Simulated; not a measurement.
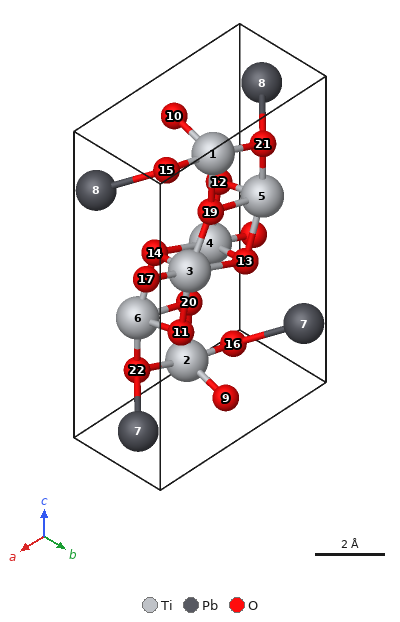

Fig. 1: The input geometry (ball-and-stick view of the cell of the calculation, seen at an oblique angle; atoms are numbered from 1 in the order of the input). An atom can appear more than once, as a periodic image.

Ti3PbO7: optical-spectrum calculation (part 1 of 2)

The run: optical-spectrum calculation of Ti3PbO7 (22 atoms in the cell). Method and program: DFT PBEsol, scalar-relativistic, plane waves, PAW, no spin polarisation.

The structure derives from a Materials Project entry. Figures and captions count atoms from 1; the log counts them from 0 in places.

### Input file
```yaml
crystal:
  lattice:
    - [6.5911545762, 0.0, 0.0016321039]
    - [0.0, 3.7919119657, 0.0]
    - [-1.5175967204, 0.0, 10.6093436422]
  atoms:
    - { symbol: Ti, position: [0.5510015035, 0.75, 0.8985330916] }
    - { symbol: Ti, position: [0.4489984965, 0.25, 0.1014669084] }
    - { symbol: Ti, position: [0.6934048224, 0.75, 0.5654297481] }
    - { symbol: Ti, position: [0.3065951776, 0.25, 0.4345702519] }
    - { symbol: Ti, position: [0.2535715298, 0.75, 0.6551637161] }
    - { symbol: Ti, position: [0.7464284702, 0.25, 0.3448362839] }
    - { symbol: Pb, position: [0.0034281336, 0.75, 0.1506220726] }
    - { symbol: Pb, position: [0.9965718664, 0.25, 0.8493779274] }
    - { symbol: O, position: [0.4747350774, 0.75, 0.0736135052] }
    - { symbol: O, position: [0.5252649226, 0.25, 0.9263864948] }
    - { symbol: O, position: [0.7455018534, 0.75, 0.3831706549] }
    - { symbol: O, position: [0.2544981466, 0.25, 0.6168293451] }
    - { symbol: O, position: [0.3565642534, 0.75, 0.4786570856] }
    - { symbol: O, position: [0.6434357466, 0.25, 0.5213429144] }
    - { symbol: O, position: [0.8323455835, 0.75, 0.9429631043] }
    - { symbol: O, position: [0.1676544165, 0.25, 0.0570368957] }
    - { symbol: O, position: [0.9549413477, 0.75, 0.6300594942] }
    - { symbol: O, position: [0.0450586523, 0.25, 0.3699405058] }
    - { symbol: O, position: [0.5651866244, 0.75, 0.7142264646] }
    - { symbol: O, position: [0.4348133756, 0.25, 0.2857735354] }
    - { symbol: O, position: [0.25018847, 0.75, 0.8242663437] }
    - { symbol: O, position: [0.74981153, 0.25, 0.1757336563] }
basis:
  ecutwfc: 420
kpoints:
  mp_grid: { grid: [4, 8, 4] }
hamiltonian:
  xc: pbesol
scf:
  occupations: { method: gaussian, width: 0.02 }
  n_extra_bands: 88
output:
  forces: false
  stress: false
  eigenvalues: true
  optics: { e_range: [0, 14], sigma: 0.1, nscf_kmesh: { grid: [6, 12, 6] } }
checkpoint:
  read: start.run
  write: ck
  compress: false
  write_wavefunctions: false
  write_every: 100000
```

Launched with:
```bash
dft run input.yaml --threads 4 --pin off --max-ram 10240MiB --backend cpu --events-out ev --progress --plain --runs-dir out
```

### What the program printed
```
Warning: checkpoint.read: basis.xc_grid differs: saved 2, current 1 (points along each axis for each point of the dense box; where the key is left out runs that use forces, runs that use the stress, dielectric runs by a finite field, finite-displacement phonons, runs of phonons.displacement_patterns under a GGA or a meta-GGA, phonons by method: dfpt, dielectric runs by the response, runs on support functions, runs on PAW files under a meta-GGA or a hybrid on one, runs at kind: all_electron or under a hybrid on a GGA, runs under a text's formulas of a gradient, and runs on PAW files that evaluate rPW86 or Becke's exchange or LYP's correlation can take a finer level, which can go by the root key accuracy; a number is taken as typed: the saved number, typed, holds this deck to the state's level, where the deck is accepted there); the SCF iterates at this deck's level from the saved density; a trajectory continued from that state goes on on another energy surface; basis.xc_grid: 2, typed and accepted, keeps it on the saved one
scf.n_extra_bands = 88 over 92 filled bands (N_el = 184.0): the run solves 180 bands
Engine: dft, x86_64-unknown-linux-gnu
Pseudopotentials: kind: paw
Pseudopotential: Ti, paw, valence charge 12, recommended cutoff 420 eV (normal), Ti.paw
Pseudopotential: Pb, paw, valence charge 14, recommended cutoff 420 eV (normal), Pb.paw
Pseudopotential: O, paw, valence charge 6, recommended cutoff 420 eV (normal), O.paw
Functional definition: PBEsol
  exchange = pbesol_x
  correlation = pbesol_c
Crystal: 22 atoms, lattice volume = 265.170 Å³
Basis set: ecut = 420 eV, 5175 PW (Γ)
Bands: 180, of which v1, the nominal top of the filled ones, is band 92 counted from 1 (91 counted from 0)
Symmetry: 4 space group operations
Space group: P21/m (ITA 11), of the structure as read, at distance tolerance 6.4e-5 Å
k-points: 50 of 128
Non-local potential: Ti, projectors of the file, l = 0: 3, l = 1: 2, l = 2: 3, l = 3: 1
Non-local potential: Pb, projectors of the file, l = 0: 2, l = 1: 2, l = 2: 2, l = 3: 2
Non-local potential: O, projectors of the file, l = 0: 2, l = 1: 2, l = 2: 1
PAW form: soft (Blöchl's): semilocal exchange-correlation on the pseudo side does not see the compensation charge
PAW frozen core: Ti, regenerated for the run's functional, and the local potential with it (the file was generated under x = pbe(κ = 0.804, μ = 0.2195149727645171), c = pbe(β = 0.06672455060314922))
PAW frozen core: Pb, regenerated for the run's functional, and the local potential with it (the file was generated under x = pbe(κ = 0.804, μ = 0.2195149727645171), c = pbe(β = 0.06672455060314922))
PAW frozen core: O, regenerated for the run's functional, and the local potential with it (the file was generated under x = pbe(κ = 0.804, μ = 0.2195149727645171), c = pbe(β = 0.06672455060314922))
PAW one-centre angular grid: Ti, 590 points (default); XC on 64 Gauss nodes
PAW one-centre angular grid: Pb, 590 points (default); XC on 64 Gauss nodes
PAW one-centre angular grid: O, 110 points (default); XC on 64 Gauss nodes
Initial density: read from a saved state, or passed on in memory by an earlier SCF of this step, an earlier step, the calling program or the single point that the run made first
Initial wavefunctions: pseudopotential atomic-orbital guess
Functional: x = pbesol(κ = 0.804, μ = 0.12345679012345678), c = pbesol(β = 0.046)
iter 1 solved again at ethr=8.13e-9 eV; its pass at ethr=3.10e-3 eV (dr2=1.50e-5 eV) is discarded
SCF iter   1: F=—  HF=-46230.770759 eV  |F-HF|=—  |Δ(HF+E_count)|=         —  Δρ=7.83e-6  dr2=1.11e-7  ethr=8.13e-9  ⟨swp⟩=13.0  Hψ=74021  notcnv=0  defer=56
preconditioner: auto → Resta (q_TF=auto, 2.567 Å⁻¹)  ε∞=2.9  [insulator: Δε(μ)=2.008 eV  Ē_g=19.196 eV  σ=0.020 eV  W_gap=1.00  n_scr=82 (ndim 8)  ℏωp=26.6 eV  f_vac=0.039  D(μ)=0.00/eV (n_scr^D=0)  ε∞_Penn≈2.9]
SCF iter   2: F=—  HF=-46230.770754 eV  |F-HF|=—  |Δ(HF+E_count)|=   5.22e-6  Δρ=4.92e-6  dr2=4.22e-8  ethr=6.03e-11  ⟨swp⟩=2.0  Hψ=14522  notcnv=0  defer=39
SCF iter   3: F=—  HF=-46230.770754 eV  |F-HF|=—  |Δ(HF+E_count)|=   3.94e-9  Δρ=2.61e-6  dr2=1.37e-8  ethr=2.30e-11  ⟨swp⟩=1.9  Hψ=7796  notcnv=0  defer=39
SCF iter   4: F=—  HF=-46230.770754 eV  |F-HF|=—  |Δ(HF+E_count)|=   8.01e-9  Δρ=1.94e-6  dr2=9.93e-9  ethr=7.45e-12  ⟨swp⟩=2.0  Hψ=7579  notcnv=0  defer=39
SCF iter   5: F=—  HF=-46230.770754 eV  |F-HF|=—  |Δ(HF+E_count)|=  7.42e-10  Δρ=3.95e-7  dr2=5.73e-10  ethr=5.39e-12  ⟨swp⟩=2.0  Hψ=7233  notcnv=0  defer=39
SCF iter   6: F=—  HF=-46230.770754 eV  |F-HF|=—  |Δ(HF+E_count)|=  4.00e-10  Δρ=2.72e-7  dr2=2.10e-10  ethr=1.00e-12  ⟨swp⟩=2.0  Hψ=7015  notcnv=0  defer=39
SCF iter   7: F=—  HF=-46230.770754 eV  |F-HF|=—  |Δ(HF+E_count)|=  2.18e-11  Δρ=8.10e-8  dr2=1.99e-11  ethr=1.00e-12  ⟨swp⟩=1.6  Hψ=5328  notcnv=0  defer=39
SCF iter   8: F=-46230.770754 eV  HF=-46230.770754 eV  |F-HF|=2.91e-11  |Δ(HF+E_count)|=  1.46e-11  Δρ=3.21e-8  dr2=1.78e-12  ethr=1.00e-12  ⟨swp⟩=10.4  Hψ=38577  notcnv=0
SCF 1 converged in 8 iterations: F = -46230.770754 eV  dr2 = 1.78e-12
  greatest PAW one-centre occupation: 0.999 electrons in one spin orbital (limit 2), on the Ti atom at site 1 (counted from 0), in its partial waves of l = 0
```

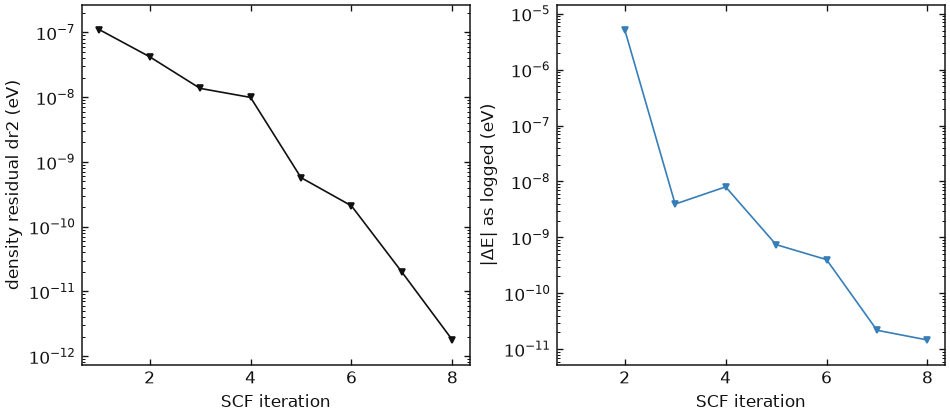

Fig. 2: Convergence of the self-consistent field: density residual dr2 and size of the energy change against the SCF iteration. The residual falls at every step.

```
NSCF: frozen V_eff on 140 k-points
Optics k sum: 0 of 140 k-points
Optics k sum: 7 of 140 k-points
Optics k sum: 14 of 140 k-points
Optics k sum: 21 of 140 k-points
Optics k sum: 28 of 140 k-points
Optics k sum: 35 of 140 k-points
Optics k sum: 42 of 140 k-points
Optics k sum: 49 of 140 k-points
Optics k sum: 56 of 140 k-points
Optics k sum: 63 of 140 k-points
Optics k sum: 70 of 140 k-points
Optics k sum: 77 of 140 k-points
Optics k sum: 84 of 140 k-points
Optics k sum: 91 of 140 k-points
Optics k sum: 98 of 140 k-points
Optics k sum: 105 of 140 k-points
Optics k sum: 112 of 140 k-points
Optics k sum: 119 of 140 k-points
Optics k sum: 126 of 140 k-points
Optics k sum: 133 of 140 k-points
Optics k sum: 140 of 140 k-points
NSCF: frozen V_eff on 1 k-points
NSCF: frozen V_eff on 1 k-points
SCF converged after 8 iterations
Free energy (F): -46230.770754 eV
Harris-Foulkes:  -46230.770754 eV  (|F-HF|=2.91e-11)
Internal energy: -46230.770754 eV  (E = F + TS)
E sigma→0 (E₀):  -46230.770754 eV
Fermi energy:    9.873778 eV
--- Per-component energies (eV) ---
  E_band       = -1290.470345
  E_kinetic    = 4658.397409
  E_local      = -12982.125429  (includes V_loc(G=0)·N_el)
  E_nonlocal   = 1405.044787
  E_hartree    = 5050.635264
  E_xc         = -2047.041331
  E_vxc        = -2314.631932  (∫ρ·V_xc dr)
  E_paw        = -28757.537437  (= ΣΔE_a)
  E_vpaw       = -2158.460993  (= ΣTr[D̂ρ^β])
  E_aug_tail   = 0.035199  (compensation charges beyond the density's cutoff)
  E_ewald      = -13559.633787
  E_core_change = 1.454570  (= ΣΔE_core)
  E_smearing   = -0.000000  (= −TS)
  E_closure    = 0.000000  (closes the sum)
  Σ components = -46230.770754   (vs F -46230.770754, Δ=0.00e0)
--- Band table (eV; the first three rows and the last of 50) ---
  k-point 0: bands = ["-47.7179", "-47.7042", "-47.6867", "-47.6832", "-47.6538", "-47.6224", "-24.2836", "-24.2666", "-24.2595", "-24.2025", "-24.1466", "-24.1210", "-24.1151", "-24.0880", "-24.0825", "-24.0704", "-24.0478", "-24.0223", "-24.0178", "-24.0108", "-23.9941", "-23.9814", "-23.9615", "-23.9411", "-9.4286", "-8.9581", "-8.7842", "-8.4344", "-8.3130", "-8.2930", "-8.2541", "-8.2213", "-8.0431", "-7.9151", "-7.7948", "-7.7753", "-7.7412", "-7.7031", "-6.3475", "-6.3372",
      "-6.3347", "-6.3164", "-6.2963", "-6.2672", "-6.2564", "-6.2059", "-6.2055", "-5.7286", "1.5946", "1.9557", "3.9032", "3.9878", "4.0038", "4.2274", "4.3898", "4.3987", "4.5690", "4.5862", "4.6041", "4.7033", "4.7714", "4.9271", "5.1330", "5.5373", "5.7420", "5.8462", "5.8878", "5.8999", "6.0516", "6.1816", "6.2360", "6.3488", "6.4103", "6.4291", "6.4808", "6.4951", "6.6320", "6.7210", "6.7362", "6.9023",
      "6.9494", "6.9810", "7.1318", "7.1710", "7.2059", "7.2572", "7.4837", "7.5287", "7.5872", "7.6235", "7.8961", "8.4893", "10.8786", "10.9025", "11.3891", "11.4194", "11.4360", "11.5590", "11.6314", "11.7278", "11.7606", "12.0242", "12.2514", "12.3880", "12.4412", "12.4624", "12.4986", "12.5228", "12.7248", "12.9814", "13.1342", "13.2884", "13.3925", "13.4177", "13.6960", "13.6961", "13.9637", "14.0436", "14.1321", "14.2134",
      "14.6860", "14.7385", "14.8985", "15.1474", "15.4045", "15.5133", "16.1552", "16.6154", "16.8245", "18.0955", "18.3692", "19.4049", "19.7900", "20.2864", "20.9380", "21.1706", "21.8132", "22.1293", "22.2873", "22.5442", "22.5761", "23.0128", "23.1196", "23.6256", "23.9788", "24.0290", "24.0883", "24.1839", "24.2180", "24.2815", "24.3882", "24.6094", "24.8637", "25.0185", "25.0375", "25.2447", "25.4480", "25.5161", "25.9622", "26.0696",
      "26.3178", "26.5510", "26.9132", "26.9856", "27.0792", "27.3221", "27.4478", "27.5931", "27.6013", "27.6734", "28.3223", "29.0027", "29.1223", "29.4249", "29.5939", "29.6671", "29.6925", "29.8676", "30.1879", "30.7610"]
```

Time and hardware: the run behind this (22 atoms in its input) took 9.9 min of wall time on 4 threads of Intel Xeon 6975P-C (Granite Rapids), with a peak memory of 5.4 GiB. The host was shared with other jobs. The program was a development build.
